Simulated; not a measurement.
# AlAs (triplet): from Hartree-Fock to the top rungs at distance Al1–As2 = 2.506 Å, cc-pVDZ

How much of the correlation energy of AlAs (triplet) does each wave-function method recover here?

Method: cc-pVDZ, core rule «outside noble gas», up to 19 orbitals frozen; program: unnamed code, Gaussian basis.

The runs, in order: UHF; CCSD(T) on ROHF; CCSD(T) on UHF; BCCD(T) on ROHF; CISD as a restricted active space (open shells left free, so some higher excitations enter); CCSDT(Q) on ROHF; CCSDT(Q) on UHF; CCSDTQ on ROHF; CCSDTQ on UHF; CASSCF and MRCISD+Q, 4 electrons in 4 orbitals; CASSCF and NEVPT2, 4 electrons in 4 orbitals; CASSCF and MRCISD+Q, 8 electrons in 8 orbitals; CASSCF and NEVPT2, 8 electrons in 8 orbitals; Full CI.

2 further runs of the same task are left out: 2 for a known fault of the program. Runs told in other sessions of the task aren't counted.

## 1. What is computed

The geometry derives from a PBE0/def2-TZVP stationary point (not a proven minimum). One bond is set to the value named and the two fragments are kept rigid. No spin-orbit coupling is included. The filled d shell of As may be among the frozen orbitals whatever the setting's name suggests.

2 atoms, charge 0, spin multiplicity 3.

Atoms are counted from 1 here; the program's logs count them from 0.

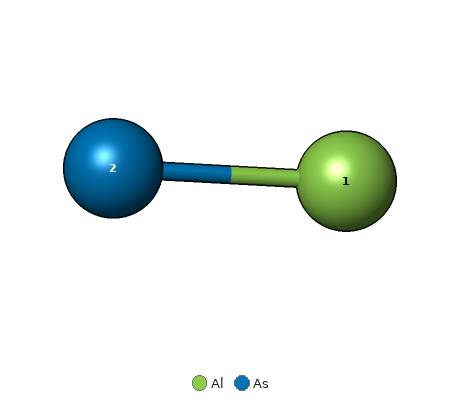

The geometry (aluminium green, arsenic blue); atoms are numbered from 1 in the order of the file.

In the tables R marks a restricted open-shell determinant and U an unrestricted one; 'pair' is the active space of 4 electrons in 4 orbitals; 'valence' is the active space of 8 electrons in 8 orbitals; energies count from the table's Hartree-Fock row.

## 2. UHF

Input file in.yaml:

```yaml
crystal:
  periodic: [false, false, false]
  atoms:
    - {symbol: Al, position_ang: [0.000000, 0.000000, 0.000000]}
    - {symbol: As, position_ang: [0.000000, 0.000000, 2.506000]}
basis:
  gaussian: {orbitals: cc-pVDZ}
magnetization: {spin_polarized: true, initial_magnetization: 2}
hamiltonian: {xc: hf}
output: {orbitals: {seedname: orbitals}}
```

Command:

```
> dft run in.yaml --threads 1 --pin off --events-out ev --progress --plain --max-ram 2560MiB --backend cpu
```

Log:

```text
Functional definition: HF
  name "HF"
  cite "Fock, Z. Phys. 61, 126 (1930) doi:10.1007/BF01340294"
  parent pbe
  exchange = exact_x
  correlation = 0
511 factors; integrals over basis functions are off by at most 6.9e-4 eV
mean field evaluation 1: about -67375.8575 eV, gradient 8.1e0 eV
mean field evaluation 2: about -67375.8591 eV, gradient 8.1e0 eV
mean field evaluation 4: about -67376.8065 eV, gradient 1.3e0 eV
mean field evaluation 8: about -67376.8685 eV, gradient 1.4e-1 eV
mean field evaluation 16: about -67376.8768 eV, gradient 1.6e-2 eV
mean field evaluation 32: about -67377.3998 eV, gradient 1.2e-3 eV
mean field evaluation 64: about -67376.6852 eV, gradient 3.4e0 eV
mean field evaluation 96: about -67377.1726 eV, gradient 8.5e-1 eV
mean field evaluation 128: about -67373.5695 eV, gradient 1.6e1 eV
mean field evaluation 160: about -67375.5752 eV, gradient 4.5e-1 eV
mean field evaluation 192: about -67377.3887 eV, gradient 1.8e-1 eV
mean field evaluation 224: about -67376.8768 eV, gradient 2.2e-3 eV
mean field evaluation 256: about -67375.4828 eV, gradient 2.4e0 eV
mean field -67377.39975720 eV, -2476.0737710352 hartree, gradient 6.7e-6 eV, S^2 2.147171; 9 other end points of the search recorded, 0 dependent functions left out
reference -67377.39975720 eV, -2476.0737710352 hartree; 24, 22 occupied and 21, 23 virtual orbitals, 511 factors
Total energy: -67377.39975720 eV, -2476.0737710352 hartree
```

It took 4.6 s on 1 thread of AMD EPYC 7R13, shared host.

From the report: ⟨S²⟩ of the determinant 2.147 (pure triplet: 2.00).

## 3. CCSD(T) on ROHF

Input file in.yaml:

```yaml
crystal:
  periodic: [false, false, false]
  atoms:
    - {symbol: Al, position_ang: [0.000000, 0.000000, 0.000000]}
    - {symbol: As, position_ang: [0.000000, 0.000000, 2.506000]}
basis:
  gaussian: {orbitals: cc-pVDZ}
magnetization: {spin_polarized: false, initial_magnetization: 2}
correlation: {method: ccsd_t, electrons: outside_noble_gas}
output: {forces: true}
```

The command is unchanged.

Log (excerpt; [...] marks lines left out):

```text
Functional definition: HF
  name "HF"
  cite "Fock, Z. Phys. 61, 126 (1930) doi:10.1007/BF01340294"
  parent pbe
[...]
511 factors; integrals over basis functions are off by at most 6.9e-4 eV
[...]
mean field -67377.27224504 eV, -2476.0690850496 hartree, gradient 1.4e-6 eV, S^2 2.000000; 13 other end points of the search recorded, 0 dependent functions left out
[...]
determinant -67377.27224504 eV, -2476.0690850496 hartree, with singles and doubles -67381.09456006 eV, -2476.2095525359 hartree
determinant -67376.63479154 eV, -2476.0456590659 hartree, with singles and doubles -67380.76576094 eV, -2476.1974693911 hartree
determinant -67373.92799462 eV, -2475.9461861136 hartree, with singles and doubles -67377.62152818 eV, -2476.0819209685 hartree
determinant -67373.82609920 eV, -2475.9424415261 hartree, with singles and doubles -67378.06710701 eV, -2476.0982956883 hartree
[...]
determinant -67376.63479154 eV, -2476.0456590659 hartree, with singles and doubles -67380.76644081 eV, -2476.1974943760 hartree
19 core orbitals not correlated: weight in the atoms' cores, before any rotation towards them, 1.000 or more for the frozen orbitals, at most 0.000 for the correlated occupied ones
reference -67377.27224504 eV, -2476.0690850496 hartree; 5, 3 occupied and 21, 23 virtual orbitals, 511 factors
second order -2.95491285 eV of doubles, -0.06633053 eV of singles
cycle   1  -3.82217671 eV  change    3.1e-6 eV  update   2.2e-6
[...]
cycle   4  -3.82217368 eV  change   -4.7e-7 eV  update   1.8e-7
perturbative correction -0.10905053 eV, -0.0040075332 hartree
[...]
Total energy: -67381.20346924 eV, -2476.2135548746 hartree
Atom 0 at     0.000000     0.000000     0.000000 Å, force    -0.000000    -0.000000    -0.464253 eV/Å
Atom 1 at     0.000000     0.000000     2.506000 Å, force     0.000000     0.000000     0.464253 eV/Å
Dipole moment:    -0.000000    -0.000000    -0.134713 e Å
```

Wall time 12 s (1 thread of AMD EPYC 7R13, shared host).

From the report: correlation -3.9312 eV; T1 0.022; largest double amplitude 0.06.

## 4. CCSD(T) on UHF

in.yaml: that of step 3 with these lines changed.

```diff
@@ -7,3 +7,3 @@
   gaussian: {orbitals: cc-pVDZ}
-magnetization: {spin_polarized: false, initial_magnetization: 2}
+magnetization: {spin_polarized: true, initial_magnetization: 2}
 correlation: {method: ccsd_t, electrons: outside_noble_gas}
```

The command is unchanged.

Log (excerpt; [...] marks lines left out):

```text
Functional definition: HF
  name "HF"
  cite "Fock, Z. Phys. 61, 126 (1930) doi:10.1007/BF01340294"
  parent pbe
[...]
511 factors; integrals over basis functions are off by at most 6.9e-4 eV
[...]
mean field -67377.39975720 eV, -2476.0737710352 hartree, gradient 4.8e-6 eV, S^2 2.147171; 23 other end points of the search recorded, 0 dependent functions left out
determinant -67377.39975720 eV, -2476.0737710352 hartree, with singles and doubles -67381.09210480 eV, -2476.2094623068 hartree
determinant -67376.87683279 eV, -2476.0545539175 hartree, with singles and doubles -67380.78007537 eV, -2476.1979954369 hartree
determinant -67375.58353841 eV, -2476.0070262258 hartree, with singles and doubles -67378.78806619 eV, -2476.1247904496 hartree
determinant -67375.27269308 eV, -2475.9956028705 hartree, with singles and doubles -67378.70073720 eV, -2476.1215811684 hartree
[...]
determinant -67377.38952332 eV, -2476.0733949470 hartree, with singles and doubles -67381.10474188 eV, -2476.2099267110 hartree
19 core orbitals not correlated: weight in the atoms' cores, before any rotation towards them, 1.000 or more for the frozen orbitals, at most 0.000 for the correlated occupied ones
reference -67377.38952332 eV, -2476.0733949470 hartree; 5, 3 occupied and 21, 23 virtual orbitals, 511 factors
second order -2.89171461 eV of doubles, -0.00000000 eV of singles
cycle   1  -3.71521609 eV  change    2.5e-6 eV  update   2.4e-6
[...]
cycle   3  -3.71521303 eV  change    2.1e-8 eV  update   4.4e-7
perturbative correction -0.10558349 eV, -0.0038801218 hartree
[...]
Total energy: -67381.21031984 eV, -2476.2138066295 hartree
Atom 0 at     0.000000     0.000000     0.000000 Å, force    -0.000000    -0.000000    -0.465381 eV/Å
Atom 1 at     0.000000     0.000000     2.506000 Å, force    -0.000000     0.000000     0.465381 eV/Å
Dipole moment:     0.000000    -0.000000    -0.135416 e Å
```

Wall time 20 s (1 thread of AMD EPYC 7R13, shared host).

From the report: ⟨S²⟩ of the determinant 2.016 (pure triplet: 2.00); correlation -3.8208 eV; T1 0.018; largest double amplitude 0.06.

## 5. BCCD(T) on ROHF

Input file in.yaml:

```yaml
crystal:
  periodic: [false, false, false]
  atoms:
    - {symbol: Al, position_ang: [0.000000, 0.000000, 0.000000]}
    - {symbol: As, position_ang: [0.000000, 0.000000, 2.506000]}
basis:
  gaussian: {orbitals: cc-pVDZ}
magnetization: {spin_polarized: false, initial_magnetization: 2}
correlation: {method: bccd_t, electrons: outside_noble_gas}
```

The command is unchanged.

Log (excerpt; [...] marks lines left out):

```text
Functional definition: HF
  name "HF"
  cite "Fock, Z. Phys. 61, 126 (1930) doi:10.1007/BF01340294"
  parent pbe
[...]
511 factors; integrals over basis functions are off by at most 6.9e-4 eV
[...]
mean field -67377.27224504 eV, -2476.0690850496 hartree, gradient 1.4e-6 eV, S^2 2.000000; 13 other end points of the search recorded, 0 dependent functions left out
[...]
determinant -67377.27224504 eV, -2476.0690850496 hartree, with singles and doubles -67381.09456006 eV, -2476.2095525359 hartree
determinant -67376.63479154 eV, -2476.0456590659 hartree, with singles and doubles -67380.76576094 eV, -2476.1974693911 hartree
determinant -67373.92799462 eV, -2475.9461861136 hartree, with singles and doubles -67377.62152818 eV, -2476.0819209685 hartree
determinant -67373.82609920 eV, -2475.9424415261 hartree, with singles and doubles -67378.06710701 eV, -2476.0982956883 hartree
determinant -67372.88958169 eV, -2475.9080251424 hartree, with singles and doubles -67377.43494519 eV, -2476.0750641702 hartree
determinant -67377.27224504 eV, -2476.0690850496 hartree, with singles and doubles -67381.09442488 eV, -2476.2095475682 hartree
determinant -67376.63479154 eV, -2476.0456590659 hartree, with singles and doubles -67380.76644081 eV, -2476.1974943760 hartree
19 core orbitals not correlated: weight in the atoms' cores, before any rotation towards them, 1.000 or more for the frozen orbitals, at most 0.000 for the correlated occupied ones
reference -67377.27224504 eV, -2476.0690850496 hartree; 5, 3 occupied and 21, 23 virtual orbitals, 511 factors
second order -2.95491285 eV of doubles, -0.06633053 eV of singles
cycle   1  -3.82167403 eV  change    5.1e-4 eV  update   5.6e-3
[...]
cycle   8  -3.81916920 eV  change    3.7e-6 eV  update   6.6e-6
perturbative correction -0.11213636 eV, -0.0041209353 hartree
Total energy: -67381.20355060 eV, -2476.2135578644 hartree
```

It took 9 s on 1 thread of AMD EPYC 7R13, shared host.

From the report: correlation -3.9313 eV; largest double amplitude 0.06.

## 6. CISD as a restricted active space (open shells left free, so some higher excitations enter)

in.yaml: that of step 5 with these lines changed.

```diff
@@ -8,2 +8,2 @@
 magnetization: {spin_polarized: false, initial_magnetization: 2}
-correlation: {method: bccd_t, electrons: outside_noble_gas}
+correlation: {active_space: {ras: {orbitals: [3, 2, 21], electrons: 8, max_holes: 2, max_particles: 2}, fixed_orbitals: true}}
```

The command is unchanged.

Log (excerpt; [...] marks lines left out):

```text
Functional definition: HF
  name "HF"
  cite "Fock, Z. Phys. 61, 126 (1930) doi:10.1007/BF01340294"
  parent pbe
[...]
511 factors; integrals over basis functions are off by at most 6.9e-4 eV
[...]
mean field -67377.27224504 eV, -2476.0690850496 hartree, gradient 1.4e-6 eV, S^2 2.000000; 11 other end points of the search recorded, 0 dependent functions left out
reference -67377.27224504 eV, -2476.0690850496 hartree; 24, 22 occupied and 21, 23 virtual orbitals, 511 factors
state -67380.84325513 eV, -2476.2003172500 hartree
Total energy: -67380.84325513 eV, -2476.2003172500 hartree
```

Wall time 3.8 s (1 thread of AMD EPYC 7R13, shared host).

From the report: 9,528 determinants.

## 7. CCSDT(Q) on ROHF

in.yaml: that of step 6 with these lines changed.

```diff
@@ -8,2 +8,2 @@
 magnetization: {spin_polarized: false, initial_magnetization: 2}
-correlation: {active_space: {ras: {orbitals: [3, 2, 21], electrons: 8, max_holes: 2, max_particles: 2}, fixed_orbitals: true}}
+correlation: {method: ccsdt_q, electrons: outside_noble_gas}
```

Launched as before.

Log (excerpt; [...] marks lines left out):

```text
Functional definition: HF
  name "HF"
  cite "Fock, Z. Phys. 61, 126 (1930) doi:10.1007/BF01340294"
  parent pbe
[...]
847 factors; integrals over basis functions are off by at most 1.8e-7 eV
[...]
mean field -67377.27226169 eV, -2476.0690856616 hartree, gradient 1.6e-6 eV, S^2 2.000000; 13 other end points of the search recorded, 0 dependent functions left out
[...]
determinant -67377.27226169 eV, -2476.0690856616 hartree, with singles and doubles -67381.09458560 eV, -2476.2095534744 hartree
determinant -67376.63481259 eV, -2476.0456598394 hartree, with singles and doubles -67380.76578233 eV, -2476.1974701771 hartree
determinant -67373.92802669 eV, -2475.9461872923 hartree, with singles and doubles -67377.62177876 eV, -2476.0819301773 hartree
determinant -67373.82612798 eV, -2475.9424425837 hartree, with singles and doubles -67378.06714087 eV, -2476.0982969326 hartree
determinant -67372.88962029 eV, -2475.9080265610 hartree, with singles and doubles -67377.43495959 eV, -2476.0750646992 hartree
determinant -67377.27226169 eV, -2476.0690856616 hartree, with singles and doubles -67381.09445023 eV, -2476.2095484999 hartree
determinant -67376.63481259 eV, -2476.0456598394 hartree, with singles and doubles -67380.76646181 eV, -2476.1974951475 hartree
19 core orbitals not correlated: weight in the atoms' cores, before any rotation towards them, 1.000 or more for the frozen orbitals, at most 0.000 for the correlated occupied ones
reference -67377.27226169 eV, -2476.0690856616 hartree; 5, 3 occupied and 21, 23 virtual orbitals, 847 factors
second order -2.95492964 eV of doubles, -0.06633025 eV of singles
cycle   1  -3.57345473 eV  change   -5.5e-1 eV  update   8.2e-2
[...]
cycle  19  -3.95892822 eV  change   -3.9e-7 eV  update   2.7e-7
perturbative correction -0.00702716 eV, -0.0002582433 hartree
Total energy: -67381.23821706 eV, -2476.2148318334 hartree
```

Run time: 16 s. Hardware: 1 thread of AMD EPYC 7R13, shared host.

From the report: correlation -3.9660 eV; T1 0.023; largest double amplitude 0.07.

## 8. CCSDT(Q) on UHF

in.yaml: that of step 7 with these lines changed.

```diff
@@ -7,3 +7,3 @@
   gaussian: {orbitals: cc-pVDZ}
-magnetization: {spin_polarized: false, initial_magnetization: 2}
+magnetization: {spin_polarized: true, initial_magnetization: 2}
 correlation: {method: ccsdt_q, electrons: outside_noble_gas}
```

Launched as before.

Log (excerpt; [...] marks lines left out):

```text
Functional definition: HF
  name "HF"
  cite "Fock, Z. Phys. 61, 126 (1930) doi:10.1007/BF01340294"
  parent pbe
[...]
847 factors; integrals over basis functions are off by at most 1.8e-7 eV
[...]
mean field -67377.39977508 eV, -2476.0737716922 hartree, gradient 6.0e-6 eV, S^2 2.147180; 22 other end points of the search recorded, 0 dependent functions left out
determinant -67377.39977508 eV, -2476.0737716922 hartree, with singles and doubles -67381.09212896 eV, -2476.2094631946 hartree
determinant -67376.87685244 eV, -2476.0545546397 hartree, with singles and doubles -67380.78009692 eV, -2476.1979962286 hartree
determinant -67375.58357012 eV, -2476.0070273912 hartree, with singles and doubles -67378.78809500 eV, -2476.1247915082 hartree
determinant -67375.27272888 eV, -2475.9956041864 hartree, with singles and doubles -67378.70077288 eV, -2476.1215824797 hartree
[...]
determinant -67376.87685244 eV, -2476.0545546397 hartree, with singles and doubles -67380.78384932 eV, -2476.1981341267 hartree
determinant -67377.38953967 eV, -2476.0733955480 hartree, with singles and doubles -67381.10493645 eV, -2476.2099338613 hartree
determinant -67377.38953967 eV, -2476.0733955480 hartree, with singles and doubles -67381.10476721 eV, -2476.2099276419 hartree
19 core orbitals not correlated: weight in the atoms' cores, before any rotation towards them, 1.000 or more for the frozen orbitals, at most 0.000 for the correlated occupied ones
reference -67377.38953967 eV, -2476.0733955480 hartree; 5, 3 occupied and 21, 23 virtual orbitals, 847 factors
second order -2.89173179 eV of doubles, -0.00000000 eV of singles
cycle   1  -3.45028634 eV  change   -5.6e-1 eV  update   8.4e-2
[...]
cycle  19  -3.84846851 eV  change   -3.9e-7 eV  update   2.6e-7
perturbative correction -0.00719399 eV, -0.0002643744 hartree
Total energy: -67381.24520217 eV, -2476.2150885314 hartree
```

Wall time 32 s (1 thread of AMD EPYC 7R13, shared host).

From the report: ⟨S²⟩ of the determinant 2.016 (pure triplet: 2.00); correlation -3.8557 eV; T1 0.020; largest double amplitude 0.07.

## 9. CCSDTQ on ROHF

Input file in.yaml:

```yaml
crystal:
  periodic: [false, false, false]
  atoms:
    - {symbol: Al, position_ang: [0.000000, 0.000000, 0.000000]}
    - {symbol: As, position_ang: [0.000000, 0.000000, 2.506000]}
basis:
  gaussian: {orbitals: cc-pVDZ}
magnetization: {spin_polarized: false, initial_magnetization: 2}
correlation: {method: ccsdtq, electrons: outside_noble_gas}
```

Command:

```
> dft run in.yaml --threads 2 --pin off --events-out ev --progress --plain --max-ram 15360MiB --backend cuda --devices 0, --max-vram 18GiB
```

Log (excerpt; [...] marks lines left out):

```text
Functional definition: HF
  name "HF"
  cite "Fock, Z. Phys. 61, 126 (1930) doi:10.1007/BF01340294"
  parent pbe
[...]
847 factors; integrals over basis functions are off by at most 1.8e-7 eV
[...]
mean field -67377.27226169 eV, -2476.0690856616 hartree, gradient 1.6e-6 eV, S^2 2.000000; 13 other end points of the search recorded, 0 dependent functions left out
[...]
determinant -67377.27226169 eV, -2476.0690856616 hartree, with singles and doubles -67381.09458387 eV, -2476.2095534109 hartree
determinant -67376.63481259 eV, -2476.0456598394 hartree, with singles and doubles -67380.76578008 eV, -2476.1974700946 hartree
determinant -67373.92802669 eV, -2475.9461872923 hartree, with singles and doubles -67377.62177778 eV, -2476.0819301410 hartree
determinant -67373.82612798 eV, -2475.9424425837 hartree, with singles and doubles -67378.06713888 eV, -2476.0982968596 hartree
determinant -67372.88962029 eV, -2475.9080265610 hartree, with singles and doubles -67377.43495826 eV, -2476.0750646502 hartree
determinant -67377.27226169 eV, -2476.0690856616 hartree, with singles and doubles -67381.09444864 eV, -2476.2095484412 hartree
determinant -67376.63481259 eV, -2476.0456598394 hartree, with singles and doubles -67380.76646033 eV, -2476.1974950933 hartree
19 core orbitals not correlated: weight in the atoms' cores, before any rotation towards them, 1.000 or more for the frozen orbitals, at most 0.000 for the correlated occupied ones
reference -67377.27226169 eV, -2476.0690856616 hartree; 5, 3 occupied and 21, 23 virtual orbitals, 847 factors
second order -2.95492964 eV of doubles, -0.06633025 eV of singles
cycle   1  -3.57345603 eV  change   -5.5e-1 eV  update   8.3e-2
[...]
cycle  20  -3.96681253 eV  change   -7.2e-7 eV  update   7.4e-7
Total energy: -67381.23907422 eV, -2476.2148633334 hartree
```

Wall time 17 s (1 × H100 (card shared with other runs) with 2 threads of AMD EPYC 7R13, shared host); peak host memory 0.83 GiB.

From the report: correlation -3.9668 eV; T1 0.023; largest double amplitude 0.07.

## 10. CCSDTQ on UHF

in.yaml: that of step 9 with these lines changed.

```diff
@@ -7,3 +7,3 @@
   gaussian: {orbitals: cc-pVDZ}
-magnetization: {spin_polarized: false, initial_magnetization: 2}
+magnetization: {spin_polarized: true, initial_magnetization: 2}
 correlation: {method: ccsdtq, electrons: outside_noble_gas}
```

The command is unchanged.

Log (excerpt; [...] marks lines left out):

```text
Functional definition: HF
  name "HF"
  cite "Fock, Z. Phys. 61, 126 (1930) doi:10.1007/BF01340294"
  parent pbe
[...]
847 factors; integrals over basis functions are off by at most 1.8e-7 eV
[...]
mean field -67377.39977508 eV, -2476.0737716922 hartree, gradient 5.9e-6 eV, S^2 2.147180; 20 other end points of the search recorded, 0 dependent functions left out
determinant -67377.39977508 eV, -2476.0737716922 hartree, with singles and doubles -67381.09212720 eV, -2476.2094631301 hartree
determinant -67376.87685244 eV, -2476.0545546397 hartree, with singles and doubles -67380.78009467 eV, -2476.1979961461 hartree
determinant -67375.58357012 eV, -2476.0070273912 hartree, with singles and doubles -67378.78809265 eV, -2476.1247914219 hartree
determinant -67375.27272888 eV, -2475.9956041864 hartree, with singles and doubles -67378.70076886 eV, -2476.1215823319 hartree
[...]
determinant -67377.39977508 eV, -2476.0737716922 hartree, with singles and doubles -67381.10308195 eV, -2476.2098657096 hartree
determinant -67376.87685244 eV, -2476.0545546397 hartree, with singles and doubles -67380.78384756 eV, -2476.1981340623 hartree
determinant -67377.38953967 eV, -2476.0733955480 hartree, with singles and doubles -67381.10493472 eV, -2476.2099337976 hartree
determinant -67377.38953967 eV, -2476.0733955480 hartree, with singles and doubles -67381.10476577 eV, -2476.2099275890 hartree
19 core orbitals not correlated: weight in the atoms' cores, before any rotation towards them, 1.000 or more for the frozen orbitals, at most 0.000 for the correlated occupied ones
reference -67377.38953967 eV, -2476.0733955480 hartree; 5, 3 occupied and 21, 23 virtual orbitals, 847 factors
second order -2.89173179 eV of doubles, -0.00000000 eV of singles
cycle   1  -3.45028757 eV  change   -5.6e-1 eV  update   8.4e-2
[...]
cycle  20  -3.85609913 eV  change   -5.5e-7 eV  update   6.7e-7
Total energy: -67381.24563880 eV, -2476.2151045773 hartree
```

Run time: 14 s. Hardware: 1 × H100 (card shared with other runs) with 2 threads of AMD EPYC 7R13, shared host; peak host memory 0.83 GiB.

From the report: ⟨S²⟩ of the determinant 2.016 (pure triplet: 2.00); correlation -3.8561 eV; T1 0.020; largest double amplitude 0.07.

(Continued in part 2 of 2.)
